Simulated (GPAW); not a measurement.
# Cl K edge of CdCl2 (R-3m): cell size and cost

How large a supercell does the Cl K edge of CdCl2 (R-3m) need, and what does it cost? The absorber has 3 Cd at 2.66 Å (pyramidal, site symmetry 3m).

The runs were made apart and are set side by side; the one with the holes farthest apart serves as the reference. All curves get a further Gaussian of 1.5 eV full width, so that line shapes and meshes matter less.

The database entry behind the starting cell has ideal inner coordinates that were not refined, so it need not match the best structure at ambient conditions.

### 1. Cost and result by level

| run | hole distance (Å) | k mesh | core time | raw zero (eV) | zero less the added terms (eV) | r.m.s. from the reference after the best shift (%) |
| --- | --- | --- | --- | --- | --- | --- |
| GPAW LDA, 9 atoms | 6.2 | 4×4×4 | 12 min | 2825.3 | 2807.5 | 4 |
| GPAW LDA, 12 atoms | 7.3 | 4×4×4 | 18 min | 2825.4 | 2807.6 | - |

Times are from shared hosts. The zero: total-energy differences plus the lowest empty eigenvalue of the charged cell, less 17.8 eV, the free-atom term for the hole's spin; LDA puts this hole about 10 eV below PBE, itself good to a few eV.

```
E (eV)  GPAW LDA, 9 atoms  GPAW LDA, 12 atoms
  -2.0               0.00                0.00
  -0.5               0.06                0.08
   1.0               1.11                1.21
   2.5               0.68                0.62
   4.0               0.68                0.70
   5.5               1.62                1.55
   7.0               1.58                1.69
   8.5               0.80                0.75
  10.0               0.52                0.46
  11.5               0.58                0.55
  13.0               0.66                0.72
  14.5               0.93                0.94
  16.0               1.30                1.29
  17.5               1.40                1.41
  19.0               1.19                1.17
  20.5               1.05                1.03
  22.0               1.03                1.03
  23.5               1.03                1.03
  25.0               1.11                1.10
  26.5               1.25                1.24
  28.0               1.33                1.31
  29.5               1.29                1.28
  31.0               1.21                1.20
```

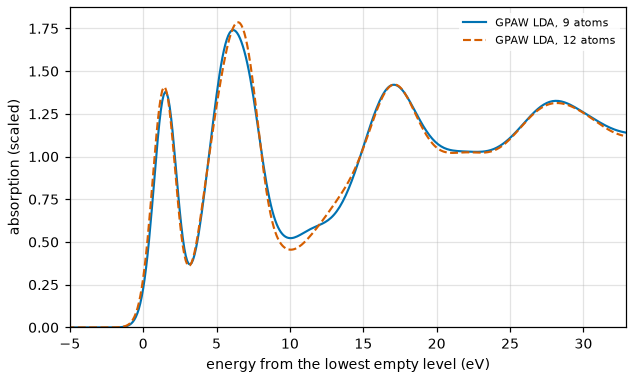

The spectra after the common broadening.

### 2. Reading

The smallest cell differs from the reference by 4 % r.m.s. after a shift of 0.0 eV at 0.70 of its cost, so it already gives the shape. Its highest intensity below 16 eV lies at 6.1 eV against 6.5 eV. Whether the reference itself is converged wasn't tested.

 Lifetime broadening is put in by hand, and intensities beyond about 20 eV depend on it. Meshes are coarse enough for small ripples in CdCl2 (R-3m) and CdCl2 (R-3m). Some cells keep the holes under 6.5 Å apart, so shapes are probably not fully converged. The structures are entries of the Crystallography Open Database, used as given.

Measured cost of this study's runs, whether or not they are used above (GPAW, LDA, CdCl2, cutoff 500 eV), on shared hosts:

| run | atoms | k-mesh | spectrum's k-mesh | empty bands | core hole | hardware | wall time |
| --- | --- | --- | --- | --- | --- | --- | --- |
| SCF | 3 | 8×8×8 | – | – | – | 8 MPI ranks of Arm Neoverse V2 | 29 s |
| SCF | 12 | 3×3×3 | – | – | – | 8 MPI ranks of Arm Neoverse V2 | 19 s |
| core-level spectrum | 12 | 3×3×3 | 4×4×4 | 180 | FCH | 8 MPI ranks of Arm Neoverse V2 | 2.2 min |
| SCF | 3 | 8×8×8 | – | – | – | 4 MPI ranks of Arm Neoverse V2 | 53 s |
| SCF | 9 | 3×4×4 | – | – | – | 4 MPI ranks of Arm Neoverse V2 | 37 s |
| core-level spectrum | 9 | 3×4×4 | 4×4×4 | 136 | FCH | 4 MPI ranks of Arm Neoverse V2 | 3.1 min |

[Logs are printed without paths, hosts, clocks, repeated set-up lines and the standing remarks that a program may print on its own settings, such as how far it seeks lower states.]

[Hosts, paths, dates, database ids (printed as entryN), source tags and the programs' standing remarks are cut or masked in the printed files.]
